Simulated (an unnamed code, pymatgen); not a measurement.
# Which functional gets the lattice constants of Al₂O₃ right?

Corundum (Al₂O₃), trigonal, space group R3̄c (No. 167), a = 4.758 Å and c = 12.990 Å, as measured (doi:10.1107/S1600576714003379). The cell and the atoms were relaxed at zero pressure with eight functionals in the unnamed code.

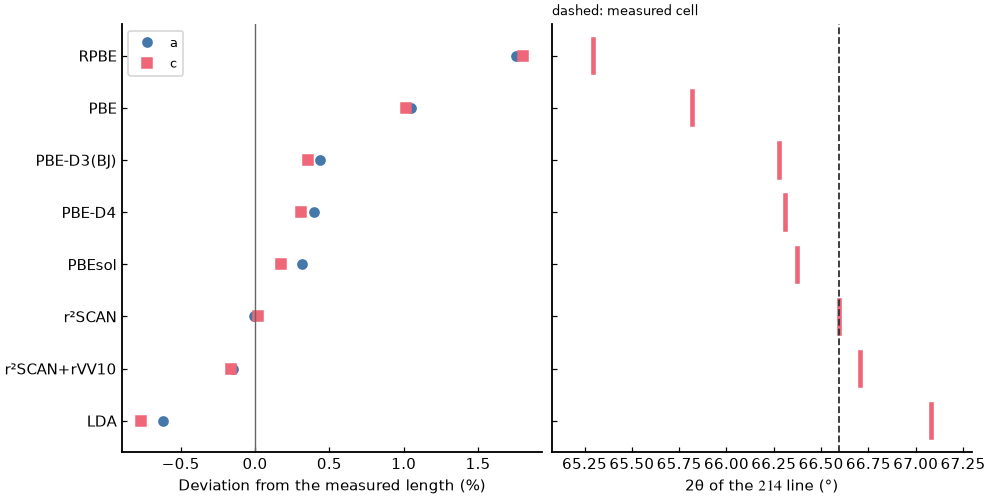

r²SCAN comes closest to the measured volume (0.0 %); LDA gives the smallest cell (−2.0 %) and RPBE the largest (+5.4 %). LDA, PBEsol and PBE follow in their usual order: LDA binds most strongly, PBE least. The dispersion correction in PBE-D4 makes the cell's volume 2.0 % smaller than with PBE alone. In a powder pattern that matters: with Cu Kα radiation (1.5418 Å) the (214) line stands at 66.59° for the measured cell and between 65.29° and 67.08° for the computed ones. The computed cells leave out thermal expansion and zero-point motion, which usually make a real cell slightly larger; it was measured at 298 K.

| functional | a (Å) | c (Å) | volume (%) |
| --- | --- | --- | --- |
| measured | 4.758 | 12.990 |  |
| LDA | 4.729 | 12.890 | −2.0 |
| r²SCAN+rVV10 | 4.751 | 12.968 | −0.5 |
| r²SCAN | 4.758 | 12.992 | +0.0 |
| PBEsol | 4.773 | 13.013 | +0.8 |
| PBE-D4 | 4.777 | 13.030 | +1.1 |
| PBE-D3(BJ) | 4.779 | 13.036 | +1.2 |
| PBE | 4.808 | 13.121 | +3.1 |
| RPBE | 4.842 | 13.224 | +5.4 |

Run times and hardware (Al2O3), all on 8 threads of Arm Neoverse V1, shared host:

| program | run | level | atoms | k-mesh | cutoff | wall time |
| --- | --- | --- | --- | --- | --- | --- |
| pymatgen | X-ray powder pattern | – | – | – | – | 1.7 s |
| unnamed code | cell relaxation | PBE | 10 | 7×7×7 | 420 eV | 9 s |
| unnamed code | cell relaxation | LDA | 10 | 7×7×7 | 420 eV | 6.5 s |
| unnamed code | cell relaxation | PBEsol | 10 | 7×7×7 | 420 eV | 7.5 s |
| unnamed code | cell relaxation | PBE-D3(BJ) | 10 | 7×7×7 | 420 eV | 6.6 s |
| unnamed code | cell relaxation | PBE-D4 | 10 | 7×7×7 | 420 eV | 8.2 s |
| unnamed code | cell relaxation | RPBE | 10 | 7×7×7 | 420 eV | 7.3 s |
| unnamed code | cell relaxation | r2SCAN | 10 | 7×7×7 | 500 eV | 12 s |
| unnamed code | cell relaxation | r2SCAN+rVV10 | 10 | 7×7×7 | 500 eV | 15 s |
